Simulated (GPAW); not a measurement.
# Near-edge structure at the O K edge of MgCr2O4 (Fd-3m), part 2 of 2

What does one-electron theory with a core hole give for the O K edge of MgCr2O4 (Fd-3m)?

GPAW 26.7.0; X-ray absorption from dipole matrix elements to empty bands, plane-wave PAW LDA+U.

So far. Step 2 (Ground state of the crystal): The mesh shows a gap of 3.49 eV, so the hole is first treated in a charged cell, without the excited electron.

## (4) Spectrum with FCH, O atom 7

The holes are 5.9 Å apart. In GPAW the data set carries the hole's charge, so charge=0 means a charged cell and charge=-1 a neutral one. The excited electron is left out and a uniform background balances the charge. After the field has converged, empty bands are computed with the density fixed and the dipole matrix elements are summed.

The absorber has 1 Mg at 1.97 Å and 3 Cr at 1.99 Å (distorted tetrahedral, site symmetry 3m).

The input, xas.py:

```python
import numpy as np
from ase import Atoms
from ase.parallel import parprint, paropen
from gpaw import GPAW, PW, FermiDirac, Mixer, MixerDif, setup_paths
from gpaw.test import gen
setup_paths.insert(0, '.')
gen('O', name='fch1s', xcname='LDA', corehole=(1, 0, 1), write_xml=True)
from gpaw.mpi import world
world.barrier()

atoms = Atoms('Cr4Mg2O8',
    cell=[[0, 4.1644, 4.1644],
     [4.1644, 0, 4.1644],
     [4.1644, 4.1644, 0]],
    scaled_positions=[[0.125, 0.625, 0.125],
     [0.125, 0.125, 0.625],
     [0.625, 0.125, 0.125],
     [0.125, 0.125, 0.125],
     [0.75, 0.75, 0.75],
     [0.5, 0.5, 0.5],
     [0.886285, 0.886285, 0.341145],
     [0.363715, 0.908855, 0.363715],
     [0.886285, 0.886285, 0.886285],
     [0.908855, 0.363715, 0.363715],
     [0.886285, 0.341145, 0.886285],
     [0.363715, 0.363715, 0.908855],
     [0.341145, 0.886285, 0.886285],
     [0.363715, 0.363715, 0.363715]],
    magmoms=[3.0, -3.0, 3.0, -3.0, 0.0, 0.0, 0.0, 0.0, 0.0, 0.0, 0.0, 0.0, 0.0, 0.0],
    pbc=True)
atoms.calc = calc = GPAW(legacy_gpaw=True, mode=PW(500, force_complex_dtype=True), xc='LDA', setups={'Cr': ':d,3', 6: 'fch1s'},
    kpts={'size': (3, 3, 3), 'gamma': True}, occupations=FermiDirac(0.02),
    charge=0, mixer=MixerDif(0.05, 8, 50), maxiter=150,
    convergence={'density': 0.0001, 'eigenstates': 1e-6}, txt='scf.txt')
energy = atoms.get_potential_energy() + calc.get_reference_energy()
ef = calc.get_fermi_level()
out = dict(energy=energy, fermi=ef, forces=atoms.get_forces().tolist(), magmoms=atoms.get_magnetic_moments().tolist())
parprint(f'all-electron energy {energy:.4f} eV, Fermi level {ef:.4f} eV')
ev = np.array([[calc.get_eigenvalues(k, s) for k in range(len(calc.get_ibz_k_points()))] for s in range(calc.get_number_of_spins())])
out['homo'], out['lumo'], out['counts'] = ev[ev < ef].max(), ev[ev > ef].min(), sorted(set((ev < ef).sum((0, 2)).tolist()))
out['filled'] = (ev[:, 0] < ef).sum(1).tolist()

from ase.units import Ha
from gpaw.xas import dipole_matrix_elements
nb = int(calc.get_number_of_electrons() / 2) + 109
top, nb = nb, nb + 8 + nb // 12
nscf = calc.fixed_density(kpts={'size': (4, 4, 4), 'gamma': True}, nbands=nb,
    convergence={'bands': top, 'eigenstates': 5e-3}, maxiter=60, txt='nscf.txt')
cell = atoms.cell.array
ops = [cell.T @ U.T @ np.linalg.inv(cell.T) for U in nscf.wfs.kd.symmetry.op_scc]
filled = [46, 46]  # bands filled in the ground state, by spin
E = np.arange(-6, 34, 0.1)
fwhm = np.interp(E, [4, 25], [0.9, 3.5])
Y, X, zero, highest = 0, 0, 1e9, 1e9
for spin in range(nscf.get_number_of_spins()):
    wfs = nscf.wfs
    mine = wfs.bd.get_slice()  # this rank's bands
    A = dipole_matrix_elements(wfs.setups[6])
    eps = np.zeros((wfs.kd.nibzkpts, nb))
    d = np.zeros((3, A.shape[1], wfs.kd.nibzkpts, nb), complex)
    for kpt in wfs.kpt_u:
        if kpt.s == spin and 6 in kpt.P_ani:
            eps[kpt.k, mine] = kpt.eps_n * Ha
            d[:, :, kpt.k, mine] = (kpt.weight * wfs.nspins / 2) ** 0.5 * np.inner(A, kpt.P_ani[6])
    world.sum(eps)
    world.sum(d)
    T = np.einsum('amkn,bmkn->abkn', d, d.conj()).real
    T = sum(np.einsum('ai,ijkn,bj->abkn', R, T, R) for R in ops) / len(ops)
    empty = np.ones_like(eps, bool) & (np.arange(nb) >= filled[spin])
    zero, highest = min(zero, eps[empty].min()), min(highest, eps[:, top - 1].min())
    lines = [(eps, T, empty)] if spin == 0 else lines + [(eps, T, empty)]
for eps, T, empty in lines:
    f = np.einsum('aakn->akn', T).reshape(3, -1)
    x = eps.ravel() - zero
    w = np.interp(x, E, fwhm) / 2.35482
    g = np.exp(-0.5 * ((E[:, None] - x) / w) ** 2) / (w * (2 * np.pi) ** 0.5)
    Y = Y + (f * empty.ravel()) @ g.T
    X = X + (f * ~empty.ravel()) @ g.T
out.update(E=E.round(2).tolist(), xas=Y.tolist(), xes=X.tolist(), zero=zero, valid=highest - zero, nk=len(eps), nb=nb)
for i in range(0, len(E), 10):
    parprint(f'{E[i]:7.2f}', *(f'{v:10.3e}' for v in Y[:, i]))
import json
with paropen('out.json', 'w') as f:
    json.dump(out, f)
```

Launch:

```sh
> OMP_NUM_THREADS=1 mpirun -n 4 gpaw python xas.py
```

Numbers of over 12 decimals in the logs are rounded to 6 here.

What it wrote:

```text
Input parameters:
  convergence: {density: 0.0001,
                eigenstates: 1e-06}
  kpts: {gamma: True,
         size: (3, 3, 3)}
  maxiter: 150
  mixer: {backend: pulay,
          beta: 0.05,
          method: difference,
          nmaxold: 8,
          weight: 50}
  mode: {ecut: 500.0,
         force_complex_dtype: True,
         name: pw}
  occupations: {fixmagmom: False,
                name: fermi-dirac,
                width: 0.02}
  setups: {6: fch1s,
           Cr: :d,3}

Initialize ...

[... PAW data sets ...]

Reference energy: -140633.791302  # eV

Spin-polarized calculation.
Initial magnetic moment: 0.000000

[... convergence settings ...]
Symmetries present (total): 2
  [... symmetry matrices ...]

27 k-points: 3 x 3 x 3 Monkhorst-Pack grid
10 k-points in the irreducible part of the Brillouin zone
       k-points in crystal coordinates                weights
   0:     0.00000000    0.00000000    0.00000000          1/27
   1:     0.00000000    0.00000000    0.33333333          2/27
   2:     0.33333333   -0.33333333    0.00000000          2/27
   3:     0.33333333   -0.33333333    0.33333333          4/27
   4:     0.33333333    0.00000000   -0.33333333          4/27
   5:     0.33333333    0.00000000    0.00000000          4/27
   6:     0.33333333    0.00000000    0.33333333          4/27
   7:     0.33333333    0.33333333   -0.33333333          2/27
   8:     0.33333333    0.33333333    0.00000000          2/27
   9:     0.33333333    0.33333333    0.33333333          2/27

Wave functions: Plane wave expansion
  Cutoff energy: 500.000 eV
  Number of coefficients (min, max): 3655, 3695
  Pulay-stress correction: 0.000000 eV/Ang^3 (de/decut=0.000000)
  Using FFTW library
  Wavefunction extrapolation:
    Improved wavefunction reuse through dual PAW basis

Occupation numbers: Fermi-Dirac:
  width: 0.0200  # eV

Eigensolver
   Davidson(niter=2)

Densities:
  Coarse grid: 32*32*32 grid
  Fine grid: 64*64*64 grid
  Total Charge: 1.000000

Density mixing:
  Method: difference
  Backend: pulay
  Linear mixing parameter: 0.05
  old densities: 8
  Width of damping distribution: 1.1
  Damping of long wavelength oscillations: 50

[... Hamiltonian set-up ...]
Number of atoms: 14
Number of atomic orbitals: 84
Number of bands in calculation: 60
Number of valence electrons: 92
Bands to converge: occupied

... initialized

Initializing position-dependent things.

Density initialized from atomic densities
Creating initial wave functions:
  60 bands from LCAO basis set

                          O
                   O
                       Mg
                     O
              O          O
                  O
                Mg  O
        Cr
             O
            Cr
             Cr
       Cr

Atomic positions and initial magnetic moments

Positions:
   0 Cr     3.123300    1.041100    3.123300    ( 0.0000,  0.0000,  3.0000)
   1 Cr     3.123300    3.123300    1.041100    ( 0.0000,  0.0000, -3.0000)
   2 Cr     1.041100    3.123300    3.123300    ( 0.0000,  0.0000,  3.0000)
   3 Cr     1.041100    1.041100    1.041100    ( 0.0000,  0.0000, -3.0000)
   4 Mg     6.246600    6.246600    6.246600    ( 0.0000,  0.0000,  0.0000)
   5 Mg     4.164400    4.164400    4.164400    ( 0.0000,  0.0000,  0.0000)
   6 O      5.111509    5.111509    7.381691    ( 0.0000,  0.0000,  0.0000)
[...]
11 O      5.299491    5.299491    3.029309    ( 0.0000,  0.0000,  0.0000)
  12 O      7.381691    5.111509    5.111509    ( 0.0000,  0.0000,  0.0000)
  13 O      3.029309    3.029309    3.029309    ( 0.0000,  0.0000,  0.0000)

Unit cell:
           periodic     x           y           z      points  spacing
  1. axis:    yes    0.000000    4.164400    4.164400    32     0.1503
  2. axis:    yes    4.164400    0.000000    4.164400    32     0.1503
[...]
iter:  36  -149.761993c  -6.33c -3.95    -0.0000
iter:  37  -149.761997c  -6.48c -3.97    -0.0000
iter:  38  -149.761989c  -6.34c -3.96    -0.0000
iter:  39  -149.761982c  -5.61  -4.00    -0.0000
iter:  40  -149.761977c  -6.20c -4.09c   -0.0000

Converged after 40 iterations.

Dipole moment: (-4.623036, -4.623036, -4.345969) |e|*Ang

Total magnetic moment: (0.000000, 0.000000, -0.000000)
Local magnetic moments:
   0 Cr ( 0.000000,  0.000000,  2.816088)
   1 Cr ( 0.000000,  0.000000, -2.798341)
   2 Cr ( 0.000000,  0.000000,  2.816088)
   3 Cr ( 0.000000,  0.000000, -2.795266)
   4 Mg ( 0.000000,  0.000000,  0.005220)
   5 Mg ( 0.000000,  0.000000, -0.000275)
   6 O  ( 0.000000,  0.000000, -0.151094)
   7 O  ( 0.000000,  0.000000,  0.004798)
   8 O  ( 0.000000,  0.000000, -0.002059)
   9 O  ( 0.000000,  0.000000,  0.004798)
  10 O  ( 0.000000,  0.000000,  0.004903)
  11 O  ( 0.000000,  0.000000, -0.010243)
  12 O  ( 0.000000,  0.000000,  0.004903)
  13 O  ( 0.000000,  0.000000,  0.000670)

Energy contributions relative to reference atoms: (reference = -140633.791302)

Kinetic:        +13.836588
Potential:      -53.537019
External:        +0.000000
XC:            -110.565080
Entropy (-ST):   -0.000000
Local:           +0.503535
SIC:             +0.000000
--------------------------
Free energy:   -149.761977
Extrapolated:  -149.761977

Spin contamination: 6.664867 electrons
Showing only first 2 kpts
                      Up                     Down
 Kpt  Band  Eigenvalues  Occupancy  Eigenvalues  Occupancy
  0    44      4.27216    1.00000      4.43884    1.00000
  0    45      4.33899    1.00000      4.54015    1.00000
  0    46      8.73606    0.00000      8.76838    0.00000
  0    47      8.74349    0.00000      8.94773    0.00000

  1    44      4.59978    1.00000      4.77964    1.00000
  1    45      4.70517    1.00000      4.80613    1.00000
  1    46      8.70488    0.00000      8.69578    0.00000
  1    47      8.82242    0.00000      8.76556    0.00000

Fermi level: 6.03429

Gap: 3.140 eV
Transition (v -> c):
  (s=1, k=8, n=45, [0.33, 0.33, 0.00]) -> (s=1, k=8, n=46, [0.33, 0.33, 0.00])
No difference between direct/indirect transitions

Forces in eV/Ang:
  0 Cr   -2.40290    0.11443   -0.14322
  1 Cr   -0.02022   -0.02022    0.02160
  2 Cr    0.11443   -2.40290   -0.14322
  3 Cr    0.14051    0.14051    2.29323
  4 Mg    0.74442    0.74442   -0.74773
  5 Mg   -0.05419   -0.05419    0.05515
  6 O     0.62677    0.62677   -0.60691
[...]
11 O     0.50162    0.50162   -0.44131
 12 O     0.22288    0.02641   -0.16331
 13 O    -0.07053   -0.07053    0.05284
Scalar-relativistic atomic LDA calculation for O (Oxygen, Z=8)
Core hole in 1s state (1s occupation: 1.0)
300 radial gridpoints.
|------------------------------------------------|
|------------------------------------------------|
[... the atom generator's iteration count ...]

Energy contributions:
-------------------------
Kinetic:      +54.046737
XC:            -5.876031
Potential:   -102.458324
-------------------------
Total:        -54.287618

state      eigenvalue         ekin         rmax
-----------------------------------------------
1s^1.0 :   -21.731873    30.611423        0.127
2s^2.0 :    -1.594915     4.066245        0.801
2p^4.0 :    -1.067100     3.825706        0.682
-----------------------------------------------
(units: Bohr and Hartree)

Generating PAW setup
Kinetic energy of the core from tauc = 30.636371
Cutoffs:
rc(s)=1.300
rc(p)=1.130
rc(d)=1.170
rc(vbar)=1.300
rc(comp)=1.260
rc(nct)=1.300

Kinetic energy of the core states: 30.611423
Charge: 1.0
Core electrons: 1.0
Valence electrons: 6.0
Pseudo-core charge: 0.000198
Shape function alpha=6.299
Pseudo-electron charge 5.280306
state    eigenvalue         norm
--------------------------------
2s(2) :    -1.594915     1.065643
*s    :    -0.594915
2p(4) :    -1.067100     0.787205
*p    :    -0.067100
*d    :     0.000000
--------------------------------

Diagonalizing with gridspacing h=0.050

state   all-electron     PAW
-------------------------------
2s:      -1.594915    -1.596334
2p:      -1.067100    -1.073375
*d:                   -0.060686
*f:                   -0.013559
-------------------------------
all-electron energy -140783.5533 eV, Fermi level 6.0343 eV
  -6.00  1.379e-60  1.379e-60  5.405e-60
  -5.00  3.786e-44  3.786e-44  1.226e-43
  -4.00  1.119e-30  1.119e-30  2.999e-30
  -3.00  3.710e-20  3.710e-20  8.310e-20
  -2.00  1.678e-12  1.678e-12  3.236e-12
  -1.00  1.811e-07  1.811e-07  3.086e-07
  -0.00  7.325e-05  7.325e-05  9.840e-05
[...]
31.00  1.219e-04  1.219e-04  1.216e-04
  32.00  1.281e-04  1.281e-04  1.275e-04
  33.00  1.297e-04  1.297e-04  1.292e-04
```

It took 2.5 min on 4 MPI ranks of Intel Xeon Platinum 8488C (Sapphire Rapids), shared host; peak memory 0.66 GiB.

The O K spectrum, O atom 7, full core hole (charged cell) (energy from the lowest empty level; intensity scaled to a mean of 1 over the first 20 eV):

| E (eV) | intensity |
| --- | --- |
| -2.0 | 0.00 |
| -0.5 | 0.06 |
| 1.0 | 1.33 |
| 2.5 | 1.29 |
| 4.0 | 0.65 |
| 5.5 | 1.34 |
| 7.0 | 0.59 |
| 8.5 | 1.41 |
| 10.0 | 2.06 |
| 11.5 | 1.07 |
| 13.0 | 0.70 |
| 14.5 | 0.62 |
| 16.0 | 0.82 |
| 17.5 | 0.85 |
| 19.0 | 0.62 |
| 20.5 | 0.57 |
| 22.0 | 0.64 |
| 23.5 | 0.67 |
| 25.0 | 0.64 |
| 26.5 | 0.64 |
| 28.0 | 0.71 |
| 29.5 | 0.81 |

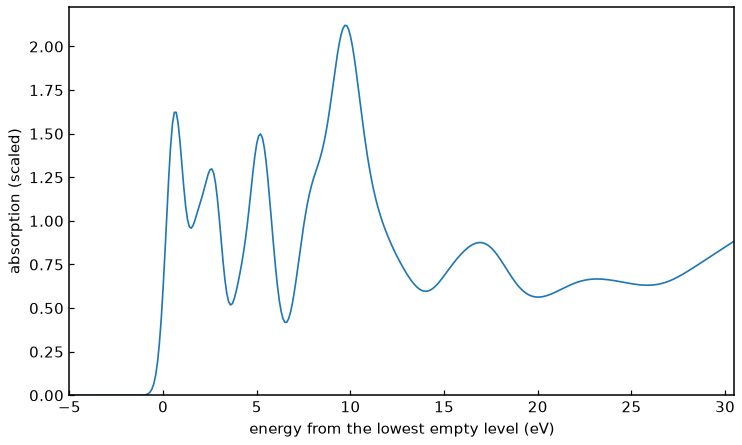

The O K edge, O atom 7, full core hole (charged cell): main maxima at 0.6, 5.2 and 9.7 eV.

Main maxima below 24 eV (height): 0.6 eV (1.62), 2.6 eV (1.30), 5.2 eV (1.50), 9.7 eV (2.12) and 16.9 eV (0.88). A K edge sees empty p states; the first features are O p mixed into the empty d states of the Cr neighbours, and the broad ones above probably into the cations' higher empty bands.

The hole costs E(hole) − E(ground) = 518.26 eV, and the lowest empty level of the hole cell on the spectrum's mesh lies at 8.03 eV, which puts the zero at 526.29 eV. The functional and the charged cell's background leave an error in such absolute values: in the free atom LDA prices this hole 4.1 eV below PBE (computed apart), and PBE is itself good to a few eV.

## (5) Spectrum with XCH, O atom 7

The holes are 5.9 Å apart. In GPAW the data set carries the hole's charge, so charge=0 means a charged cell and charge=-1 a neutral one. The excited electron is kept in the cell, where it fills the lowest empty states and screens the hole. After the field has converged, empty bands are computed with the density fixed and the dipole matrix elements are summed.

Changed against the first core-hole run: core hole to XCH, with the smearing that suits a partly filled band.

xas.py: that of step 4 with these lines changed.

```diff
@@ -31,4 +31,4 @@
 atoms.calc = calc = GPAW(legacy_gpaw=True, mode=PW(500, force_complex_dtype=True), xc='LDA', setups={'Cr': ':d,3', 6: 'fch1s'},
-    kpts={'size': (3, 3, 3), 'gamma': True}, occupations=FermiDirac(0.02),
-    charge=0, mixer=MixerDif(0.05, 8, 50), maxiter=150,
+    kpts={'size': (3, 3, 3), 'gamma': True}, occupations=FermiDirac(0.04),
+    charge=-1, mixer=MixerDif(0.05, 8, 50), maxiter=150,
     convergence={'density': 0.0001, 'eigenstates': 1e-6}, txt='scf.txt')
```

What it wrote:

```text
Input parameters:
  charge: -1
  convergence: {density: 0.0001,
                eigenstates: 1e-06}
  kpts: {gamma: True,
         size: (3, 3, 3)}
  maxiter: 150
  mixer: {backend: pulay,
          beta: 0.05,
          method: difference,
          nmaxold: 8,
          weight: 50}
  mode: {ecut: 500.0,
         force_complex_dtype: True,
         name: pw}
  occupations: {fixmagmom: False,
                name: fermi-dirac,
                width: 0.04}
  setups: {6: fch1s,
           Cr: :d,3}

Initialize ...

[... PAW data sets ...]

Reference energy: -140633.791302  # eV

[...]
iter: 148  -141.356557c  -3.58  -2.82    -0.7148
iter: 149  -141.344778c  -4.20  -3.70    -0.8874
iter: 150  -141.345013c  -4.84  -2.79    -0.9108

Did not converge!

Here are some tips:

1) Make sure the geometry and spin-state is physically sound.
2) Use less aggressive density mixing.
3) Solve the eigenvalue problem more accurately at each scf-step.
4) Use a smoother distribution function for the occupation numbers.
5) Try adding more empty states.
6) Use enough k-points.
7) Don't let your structure optimization algorithm take too large steps.
8) Solve the Poisson equation more accurately.
9) Better initial guess for the wave functions.

See details here:

Errorcode: 42
```

Wall time 3.6 min (4 MPI ranks); peak memory 0.24 GiB.

The run stopped without converging, so none of its numbers is a property of the system.

The iterations didn't settle within their limit, so this step gives no result.

## (6) Results

```yaml
absorber_and_edge: O K, atom 7 of the ground-state input (counted from 1)
surroundings: 1 Mg at 1.97 Å and 3 Cr at 1.99 Å (distorted tetrahedral, site symmetry 3m)
highest_intensity_below_16_ev: 9.7 eV above the zero, height 2.12
photon_energy_of_the_zero_spin_polarised_hole_raw: 526.3 eV (LDA puts this hole about 4 eV below PBE, itself good to a few eV)
```

**Reading.** The O K edge of atom 7, with 1 Mg at 1.97 Å and 3 Cr at 1.99 Å (distorted tetrahedral, site symmetry 3m), has its highest intensity of the first 16 eV at 9.7 eV above the zero, near 536 eV in photon energy (LDA puts this hole about 4 eV below PBE, itself good to a few eV), 2.1 times the mean level of the first 20 eV (Gaussian full width 0.9 eV up to 4 eV, rising linearly to 3.5 eV at 25 eV). The hole lies in one spin channel, while the script sums the empty states of both and takes the lower zero; where the two channels are split, this blurs and shifts the curve. The spins start antiferromagnetically in a simple order, which needn't be the measured one; gap and edge can depend on it. The holes are only 5.9 Å apart, so the shape is probably not converged with cell size; no larger cell was run here. The mesh is coarse (0.33 Å⁻¹ between points), so small maxima may be mesh ripples. Lifetime broadening is put in by hand, and intensities beyond about 20 eV depend on it and on the partial waves; weight that the partial waves miss at high energy is lost. The structure is a published determination, not relaxed.

[Banner, clock and machine lines of the logs are left out without a mark of their own.]

[Logs are printed without paths, hosts, clocks, repeated set-up lines and the standing remarks that a program may print on its own settings, such as how far it seeks lower states.]

[Hosts, paths, dates, database ids (printed as entryN), source tags and the programs' standing remarks are cut or masked in the printed files.]

[Lists of maxima count a maximum above −3 eV only where it reaches 4 % of the highest in the window and stands out from its surroundings by 2 % of it (1.5 % where it reaches 55 %); shoulders and weaker maxima are passed over, and of the rest the first, up to two pre-edge ones and the few strongest are named.]
